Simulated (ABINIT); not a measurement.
# Quasiparticle gap of TlCl (Pm-3m) in ABINIT, part 2 of 2

How does a plane-wave GW calculation on TlCl (Pm-3m) run from the first input to the gap?

ABINIT 10.8.3; PBE and many-body steps on it, plane waves. Known limits of the many-body steps: not at the basis limit; no spin-orbit coupling; coarse k mesh.

So far. Step 2 (Ground state): The gap is direct, at (0.500, 0.000, 0.000). Step 3 (Bands along the symmetry lines): The gap is 2.082 eV, as in the run before at this level.

The database entry behind the starting cell differs from later determinations by our own check (0.1 to 0.3 % short, probably kX units), so it need not match the best structure at ambient conditions.

## Step 4: Empty states on the mesh, 4×4×4 mesh, 60 bands

Level of this step: DFT, PBE, plane waves, norm-conserving pseudopotentials (ABINIT).

The sums over transitions need many empty states on a uniform mesh; this step solves for them.

Input file run.abi:

```
acell 3*1.0 Angstrom
rprim 
  3.834000000000 0.000000000000 0.000000000000
  0.000000000000 3.834000000000 0.000000000000
  0.000000000000 0.000000000000 3.834000000000
ntypat 2
znucl 81 17
natom 2
typat 1 2
xred 
  0.000000000000 0.000000000000 0.000000000000
  0.500000000000 0.500000000000 0.500000000000
pp_dirpath "pseudos"
pseudos "Tl.upf, Cl.upf"
ecut 34
ngkpt 4 4 4
nshiftk 1
shiftk 0 0 0
kptopt 1
chksymbreak 0
iscf -2
irdden 1
istwfk *1
nband 60
nbdbuf 4
tolwfr 1e-09
nstep 60
prtvol 0
indata_prefix "in"
outdata_prefix "out"
tmpdata_prefix "tmp"
```

Command:

```
OMP_NUM_THREADS=1 mpirun -n 4 abinit run.abi > log
```

Numbers of over 12 decimals in the logs are rounded to 6 here.

Log:

```text
.Version 10.8.3 of ABINIT. v10.8.2 released Aug 2026.

 Symmetries : space group Pm -3 m (#221); Bravais cP (primitive cubic)
[... echo of the input left out ...]
== DATASET  1 ==================================================================
-   mpi_nproc: 4, omp_nthreads: 1 (-1 if OMP is not activated)

--- !DatasetInfo
iteration_state: {dtset: 1, }
dimensions: {natom: 2, nkpt: 10, mband: 60, nsppol: 1, nspinor: 1, nspden: 1, mpw: 3695, }
cutoff_energies: {ecut:  34.0, pawecutdg:  -1.0, }
electrons: {nelect:   2.80000000E+01, charge:   0.00000000E+00, occopt:   1.00000000E+00, tsmear:   1.00000000E-02, }

 Real(R)+Recip(G) space primitive vectors, cartesian coordinates (Bohr,Bohr^-1):
 R(1)=  7.2452100  0.0000000  0.0000000  G(1)=  0.1380222  0.0000000  0.0000000
 R(2)=  0.0000000  7.2452100  0.0000000  G(2)=  0.0000000  0.1380222  0.0000000
 R(3)=  0.0000000  0.0000000  7.2452100  G(3)=  0.0000000  0.0000000  0.1380222
 Unit cell volume ucvol=  3.8032330E+02 bohr^3
 Angles (23,13,12)=  9.00000000E+01  9.00000000E+01  9.00000000E+01 degrees

 getcut: wavevector=  0.0000  0.0000  0.0000  ngfft=  40  40  40
         ecut(hartree)=     34.000   => boxcut(ratio)=   2.10332

--- Pseudopotential description ------------------------------------------------
- Tl Generated using ONCVPSP code by D. R. Hamann
- 81.00000  21.00000  220201                  znucl, zion, pspdat
12 -101130 3 -1 2026                          pspcod,pspxc,lmax,lloc,mmax
     nproj     2     2     2     1
  pspatm : epsatm=   25.91746799
         --- l  ekb(1:nproj) -->
             0   15.652818    1.765788
             1    7.550351    1.235040
             2    3.870454    0.539641
             3    7.670230
 pspatm: atomic psp has been read  and splines computed

- Cl Generated using ONCVPSP code by D. R. Hamann
- 17.00000   7.00000  171031                  znucl, zion, pspdat
12 -101130 2 -1 1028                          pspcod,pspxc,lmax,lloc,mmax
     nproj     2     2     2     0
  pspatm : epsatm=    9.12776517
         --- l  ekb(1:nproj) -->
[...]
pspatm: atomic psp has been read  and splines computed

--------------------------------------------------------------------------------

================================================================================
 prteigrs : about to open file out_EIG
 Non-SCF case, kpt    1 (  0.00000  0.00000  0.00000), residuals and eigenvalues=
  9.73E-10  1.92E-10  6.17E-10  7.63E-10  7.69E-10  1.71E-10  7.35E-10  9.13E-11
  3.31E-10  4.31E-10  2.44E-10  1.70E-10  2.98E-10  4.00E-10  1.77E-10  6.94E-10
  9.26E-11  1.51E-10  7.70E-10  4.48E-10  8.82E-11  2.30E-10  5.87E-10  9.54E-11
[...]
4.93E-10  1.07E-09  6.10E-07  2.27E-05
 -4.4509E+00 -2.4338E+00 -2.4338E+00 -2.4338E+00 -3.5479E-01 -2.1379E-01
 -2.1379E-01 -2.0482E-01 -2.0482E-01 -2.0482E-01 -1.5821E-02  9.5562E-02
  9.5562E-02  9.5562E-02  4.3826E-01  4.3826E-01  4.3905E-01  4.3905E-01
[...]
1.4985E+00  1.4985E+00  1.5441E+00  1.7076E+00  1.7425E+00  1.7425E+00
  1.7564E+00  1.7564E+00  1.7564E+00  1.8259E+00  1.8259E+00  1.8259E+00
 prteigrs : prtvol=0 or 1, do not print more k-points.

--- !ResultsGS
iteration_state: {dtset: 1, }
comment   : Summary of ground state results
lattice_vectors:
- [  7.2452100,   0.0000000,   0.0000000, ]
- [  0.0000000,   7.2452100,   0.0000000, ]
- [  0.0000000,   0.0000000,   7.2452100, ]
lattice_lengths: [   7.24521,    7.24521,    7.24521, ]
lattice_angles: [ 90.000,  90.000,  90.000, ] # degrees, (23, 13, 12)
lattice_volume:   3.8032330E+02
convergence: {deltae:  0.000E+00, res2:  0.000E+00, residm:  9.989E-10, diffor:  0.000E+00, }
etotal    :  -2.07527405E+02
entropy   :   0.00000000E+00
fermie    :   1.51674752E-01
cartesian_stress_tensor: null
pressure_GPa: null
xred      :
- [  0.0000E+00,   0.0000E+00,   0.0000E+00, Tl]
- [  5.0000E-01,   5.0000E-01,   5.0000E-01, Cl]
cartesian_forces: null
force_length_stats: {min: null, max: null, mean: null, }

 Integrated electronic density in atomic spheres:
 ------------------------------------------------
 Atom  Sphere_radius  Integrated_density
[...]
================================================================================

 ----iterations are completed or convergence reached----

 Mean square residual over all n,k,spin=   44.477E-11; max=  99.889E-11
 reduced coordinates (array xred) for    2 atoms
       0.000000000000      0.000000000000      0.000000000000
       0.500000000000      0.500000000000      0.500000000000

 cartesian coordinates (angstrom) at end:
    1      0.000000     0.000000     0.000000
    2      1.917000     1.917000     1.917000
 length scales=  1.889726125908  1.889726125908  1.889726125908 bohr
              =  1.000000000000  1.000000000000  1.000000000000 angstroms
 prteigrs : about to open file out_EIG
 Eigenvalues (hartree) for nkpt=  10  k points:
 kpt#   1, nband= 60, wtk=  0.01563, kpt=  0.0000  0.0000  0.0000 (reduced coord)
[...]
1.37374    1.43322    1.43322    1.43322    1.47366    1.47366    1.47366    1.49852
   1.49852    1.49852    1.54415    1.70757    1.74247    1.74247    1.75639    1.75639
   1.75639    1.82588    1.82588    1.82590
 prteigrs : prtvol=0 or 1, do not print more k-points.

== END DATASET(S) ==============================================================
================================================================================

 -outvars: echo values of variables after computation  --------
            nband          60
             nkpt          10
          spgroup         221
 [... the other variables as echoed above ...]

 Calculation completed.
```

Elapsed: 19 s, on 4 MPI ranks of Arm Neoverse V1, shared host; peak memory 0.28 GiB.

Numbers from this step:

| Property | Result |
| --- | --- |
| gap | 2.082 eV |
| k of the valence top | 0.5, 0, 0 |
| k of the conduction bottom | 0.5, 0, 0 |
| least direct gap | 2.082 eV |
| k points computed | 10 |
| lowest point of the top converged band, above the valence top | 40.77 eV |

On this mesh the gap is 2.082 eV.

## Step 5: Screening, 4×4×4 mesh, 56 bands, screening to 108.8 eV

The RPA dielectric matrix is built and inverted for each q.

This step: RPA screening on PBE, plane waves, norm-conserving pseudopotentials.

Edit run.abi of step 4 so:

```diff
@@ -20,10 +20,11 @@
 chksymbreak 0
-iscf -2
-irdden 1
 istwfk *1
-nband 60
-nbdbuf 4
-tolwfr 1e-09
-nstep 60
-prtvol 0
+occopt 1
+irdwfk 1
+optdriver 3
+nband 56
+ecuteps 4
+inclvkb 2
+awtr 1
+symchi 1
 indata_prefix "in"
```

Log:

```text
.Version 10.8.3 of ABINIT. v10.8.2 released Aug 2026.

 Symmetries : space group Pm -3 m (#221); Bravais cP (primitive cubic)
[... echo of the input left out ...]
== DATASET  1 ==================================================================
-   mpi_nproc: 4, omp_nthreads: 1 (-1 if OMP is not activated)

--- !DatasetInfo
iteration_state: {dtset: 1, }
dimensions: {natom: 2, nkpt: 10, mband: 56, nsppol: 1, nspinor: 1, nspden: 1, mpw: 3695, }
cutoff_energies: {ecut:  34.0, pawecutdg:  -1.0, }
electrons: {nelect:   2.80000000E+01, charge:   0.00000000E+00, occopt:   1.00000000E+00, tsmear:   1.00000000E-02, }

 SCREENING: Calculation of the susceptibility and dielectric matrices

 Based on a program developped by R.W. Godby, V. Olevano, G. Onida, and L. Reining.
 Incorporated in ABINIT by V. Olevano, G.-M. Rignanese, and M. Torrent.
.Using double precision arithmetic ; gwpc =  8

[... cell and pseudopotentials left out ...]
--------------------------------------------------------------------------------

 ==== K-mesh for the wavefunctions ====
 Number of points in the irreducible wedge :    10
[... list of points left out ...]
 Together with 48 symmetry operations and time-reversal symmetry
 yields    64 points in the full Brillouin Zone.

 ==== Q-mesh for the screening function ====
 Number of points in the irreducible wedge :    10
[... list of points left out ...]
 Together with 48 symmetry operations and time-reversal symmetry
 yields    64 points in the full Brillouin Zone.

 setmesh: FFT mesh size selected  =    25x   25x   25
          total number of points  =        15625

 vcoul_init : cutoff-mode = AUXILIARY_FUNCTION
 q-points for optical limit:   1
     1)      0.000010    0.000020    0.000030

- screening: taking advantage of time-reversal symmetry
- Maximum band index for partially occupied states nbvw = 14
- Remaining bands to be divided among processors   nbcw = 42
- Number of bands treated by each node ~10

 Number of electrons calculated from density =   28.0000; Expected =   28.0000
 average of density, n =  0.073622
 r_s =    1.4801
 omega_plasma =   26.1733 [eV]

 calculating chi0 at frequencies [eV] :
  1    0.000000E+00    0.000000E+00
  2    0.000000E+00    2.617328E+01

--------------------------------------------------------------------------------
  q-point number  1        q = ( 0.000000, 0.000000, 0.000000) [r.l.u.]
--------------------------------------------------------------------------------
[... chi0 elements left out ...]
 For q-point:  0.000010 0.000020 0.000030
  dielectric constant =   5.5053
  dielectric constant without local fields =   6.4279

  Average fulfillment of the sum rule on Im[epsilon] for q-point    1 :     47.29  [%]
[... wings left out ...]
  q-point number  2        q = ( 0.250000, 0.000000, 0.000000) [r.l.u.]
--------------------------------------------------------------------------------
[... chi0 elements left out ...]
  Average fulfillment of the sum rule on Im[epsilon] for q-point    2 :     66.53  [%]

 [... 8 further q-points ...]
```

Wall time 15 s (4 MPI ranks); peak memory 0.65 GiB.

This step gave:

```yaml
eps_infinity_with_local_fields_on_this_mesh_along_the_program_s_q_direction: 5.505
the_same_without_local_fields: 6.428
plasma_frequency: 26.17 eV
plane_waves_in_the_screening_matrix: 147
```

Local fields lower ε∞ by 14 %. On a Γ-centred mesh this coarse the value itself is usually too large, while a short band sum pulls it down.

## Step 6: Self-energy, 4×4×4 mesh, 56 bands, screening to 108.8 eV

The self-energy is evaluated for the states that the input lists, and the levels follow from it, in one-shot runs by the linearised quasiparticle equation.

This step: G0W0 on PBE, plane waves, norm-conserving pseudopotentials.

Edit run.abi of step 5 so:

```diff
@@ -23,8 +23,17 @@
 irdwfk 1
-optdriver 3
+optdriver 4
 nband 56
+gwcalctyp 0
+ecutsigx 34
+symsigma 1
+nkptgw 2
+kptgw 
+  0.5000000000 0.0000000000 0.0000000000
+  0.0000000000 0.0000000000 0.0000000000
+bdgw 
+  12 17
+  12 16
 ecuteps 4
-inclvkb 2
-awtr 1
-symchi 1
+irdscr 1
+ppmodel 1
 indata_prefix "in"
```

Log:

```text
.Version 10.8.3 of ABINIT. v10.8.2 released Aug 2026.

 Symmetries : space group Pm -3 m (#221); Bravais cP (primitive cubic)
[... echo of the input left out ...]
== DATASET  1 ==================================================================
-   mpi_nproc: 4, omp_nthreads: 1 (-1 if OMP is not activated)

--- !DatasetInfo
iteration_state: {dtset: 1, }
dimensions: {natom: 2, nkpt: 10, mband: 56, nsppol: 1, nspinor: 1, nspden: 1, mpw: 3695, }
cutoff_energies: {ecut:  34.0, pawecutdg:  -1.0, }
electrons: {nelect:   2.80000000E+01, charge:   0.00000000E+00, occopt:   1.00000000E+00, tsmear:   1.00000000E-02, }

 SIGMA: Calculation of the GW corrections

 Based on a program developped by R.W. Godby, V. Olevano, G. Onida, and L. Reining.
 Incorporated in ABINIT by V. Olevano, G.-M. Rignanese, and M. Torrent.
.Using double precision arithmetic ; gwpc =  8

[... cell and pseudopotentials left out ...]
--------------------------------------------------------------------------------

 ==== K-mesh for the wavefunctions ====
 Number of points in the irreducible wedge :    10
[... list of points left out ...]
 Together with 48 symmetry operations and time-reversal symmetry
 yields    64 points in the full Brillouin Zone.

 ==== Q-mesh for screening function ====
 Number of points in the irreducible wedge :    10
[... list of points left out ...]
 Together with 48 symmetry operations and time-reversal symmetry
 yields    64 points in the full Brillouin Zone.

 vcoul_init : cutoff-mode = AUXILIARY_FUNCTION
 q-points for optical limit:   1
     1)      0.000010    0.000020    0.000030
 setmesh: FFT mesh size selected  =    40x   40x   40
          total number of points  =        64000

 Number of electrons calculated from density =   28.0000; Expected =   28.0000
 average of density, n =  0.073622
 r_s =    1.4801
 omega_plasma =   26.1733 [eV]

 === KS Band Gaps ===
  >>>> For spin  1
   Minimum direct gap =   2.0816 [eV], located at k-point      :   0.5000  0.0000  0.0000
   Fundamental gap    =   2.0816 [eV], Top of valence bands at :   0.5000  0.0000  0.0000
                                       Bottom of conduction at :   0.5000  0.0000  0.0000
 SIGMA fundamental parameters:
 PLASMON POLE MODEL  1
 number of plane-waves for SigmaX                 3695
 number of plane-waves for SigmaC and W            147
 number of plane-waves for wavefunctions          3695
 number of bands                                    56
 number of independent spin polarizations            1
 number of spinorial components                      1
 number of k-points in IBZ                          10
 number of q-points in IBZ                          10
 number of symmetry operations                      48
 number of k-points in BZ                           64
 number of q-points in BZ                           64
 number of frequencies for dSigma/dE                 9
 frequency step for dSigma/dE [eV]                0.25
 number of omega for Sigma on real axis              0
 max omega for Sigma on real axis  [eV]           0.00
 zcut for avoiding poles [eV]                     0.10

 EPSILON^-1 parameters (SCR file):
 dimension of the eps^-1 matrix on file            147
 dimension of the eps^-1 matrix used               147
 number of plane-waves for wavefunctions          3695
 number of bands                                    56
 number of q-points in IBZ                          10
 number of frequencies                               2
 number of real frequencies                          1
 number of imag frequencies                          1

 matrix elements of self-energy operator (all in [eV])

 Perturbative Calculation

--- !SelfEnergy_ee
iteration_state: {dtset: 1, }
kpoint     : [   0.500,    0.000,    0.000, ]
spin       : 1
KS_gap     :    2.082
QP_gap     :    3.162
Delta_QP_KS:    1.081
data: !SigmaeeData |
     Band     E0 <VxcDFT>   SigX SigC(E0)      Z dSigC/dE  Sig(E)    E-E0       E
       12   3.031 -14.475 -18.756   3.323   0.779  -0.284 -15.221  -0.746   2.286
       13   3.031 -14.475 -18.756   3.323   0.779  -0.284 -15.221  -0.746   2.286
       14   4.127 -14.751 -17.532   2.071   0.798  -0.253 -15.317  -0.566   3.561
       15   6.209  -9.276  -5.793  -2.867   0.835  -0.198  -8.762   0.514   6.723
       16  10.684 -10.266  -5.606  -3.447   0.828  -0.207  -9.262   1.004  11.688
       17  10.684 -10.266  -5.606  -3.447   0.828  -0.207  -9.262   1.004  11.688

--- !SelfEnergy_ee
iteration_state: {dtset: 1, }
kpoint     : [   0.000,    0.000,    0.000, ]
spin       : 1
KS_gap     :    9.325
QP_gap     :   10.699
Delta_QP_KS:    1.373
data: !SigmaeeData |
     Band     E0 <VxcDFT>   SigX SigC(E0)      Z dSigC/dE  Sig(E)    E-E0       E
       12   2.600 -13.758 -18.142   3.348   0.778  -0.285 -14.564  -0.807   1.794
       13   2.600 -13.758 -18.142   3.348   0.778  -0.285 -14.564  -0.807   1.794
       14   2.600 -13.758 -18.142   3.348   0.778  -0.285 -14.564  -0.807   1.794
       15  11.926  -8.940  -4.482  -3.772   0.827  -0.210  -8.373   0.567  12.493
       16  11.926  -8.940  -4.482  -3.772   0.827  -0.210  -8.373   0.567  12.493

== END DATASET(S) ==============================================================
================================================================================

 -outvars: echo values of variables after computation  --------
           etotal      0.0000000000E+00
            nband          56
             nkpt          10
          spgroup         221
 [... the other variables as echoed above ...]

 Calculation completed.
```

It took 5.9 s on 4 MPI ranks; peak memory 0.68 GiB.

Numbers from this step:

```
G0W0 gap on the points computed              : 3.162 eV
starting gap on the mesh                     : 2.082 eV
k of the valence top                         : 0.5, 0, 0
k of the conduction bottom                   : 0.5, 0, 0
Z at the valence top                         : 0.798
Z at the conduction bottom                   : 0.835
least direct G0W0 gap on the computed points : 3.162 eV
```

The gap on the mesh goes from 2.08 eV to 3.16 eV, a correction of +1.08 eV.

Limits: finite bands, cutoff and mesh; no spin-orbit coupling; coarse k mesh. v1 is the top filled band, c1 the lowest empty one. The levels before and after the correction (eV, zero at the valence-band top of each column):

```csv
,conduction bottom,valence top
Kohn-Sham,2.08,0.00
G0W0,3.16,0.00
```

```
                     level  energy (eV)
Kohn-Sham  (0.5 0 0) v3-v2       -1.096
Kohn-Sham     (0.5 0 0) v1        0.000
Kohn-Sham     (0.5 0 0) c1        2.082
Kohn-Sham  (0.5 0 0) c2-c3        6.557
     G0W0  (0.5 0 0) v3-v2       -1.275
     G0W0     (0.5 0 0) v1        0.000
     G0W0     (0.5 0 0) c1        3.162
     G0W0  (0.5 0 0) c2-c3        8.127
```

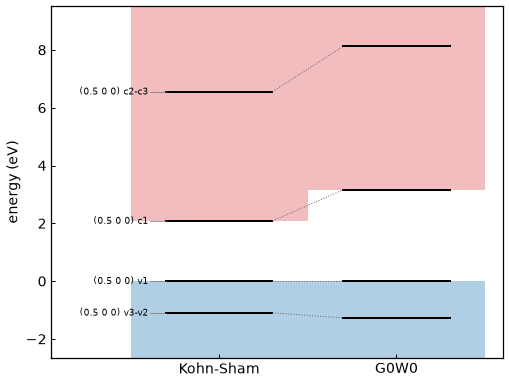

Levels before and after the correction. Shaded: valence and conduction bands.

## Step 7: Where the time went

Times are wall times on 4 MPI ranks of Arm Neoverse V1, shared host, good to a factor of about two.

```
                          step   time  share  memory (GiB)
                  ground state   15 s   20 %           0.3
bands along the symmetry lines   17 s   24 %           0.3
      empty states on the mesh   19 s   27 %          0.28
                     screening   15 s   21 %          0.65
                   self-energy  5.9 s    8 %          0.68
```

## Step 8: Outcome

```
PBE gap              : 2.08 eV, direct
G0W0 gap on the mesh : 3.16 eV
GW settings          : 4×4×4 mesh, 56 bands, screening to 108.8 eV, Godby-Needs plasmon pole
known limits         : not at the basis limit; no spin-orbit coupling; coarse k mesh
```

**Reading.** G0W0 moves the gap on the mesh from 2.08 eV to 3.16 eV (+1.08 eV), with Z of 0.80 and 0.83 at the edges. Local fields lower the RPA ε∞ on this mesh from 6.43 to 5.51; a Γ-centred mesh this coarse tends to raise both, most where the direct gap is narrow, while a short band sum lowers them. Only 2 of the mesh's irreducible points were corrected, so a valley elsewhere could overtake. Bands and cutoff are finite, so the gap is not at the basis limit. The miss can reach some tenths of an eV and take either sign; the mesh is an error of its own. In the G0W0 run levels were corrected at 2 k points alone, so a gap called «on the mesh» is the least over those, and an edge elsewhere would be missed. The 4×4×4 mesh is coarse for this cell, which bears on the long-range parts of exchange and screening. Where an edge is built on 6p states of lead, bismuth or thallium, scalar-relativistic gaps usually stand too wide, by a few tenths to over one eV. The many-body steps are scalar-relativistic: spin-orbit coupling is not in them.

[Paths, hosts, dates, memory and timing lines, banners, echoed tables and standing remarks are left out of the program output.]

[Logs are printed without paths, hosts, clocks, repeated set-up lines and the standing remarks that a program may print on its own settings, such as how far it seeks lower states.]

[Runs of the session that timed out or met a known fault of the program may be left out.]

[Hosts, paths, dates, database ids (printed as entryN), source tags and the programs' standing remarks are cut or masked in the printed files.]

[G0W0 gaps are taken among the corrected bands and points alone; a level outside them can change the order at an edge.]

[Where the unnamed code stands beside ABINIT at settings called matched, ABINIT's density can come from a denser mesh and the files from another edition; pairs whose starting gaps differed by over 0.03 eV were left out, so agreement reads better than it is.]
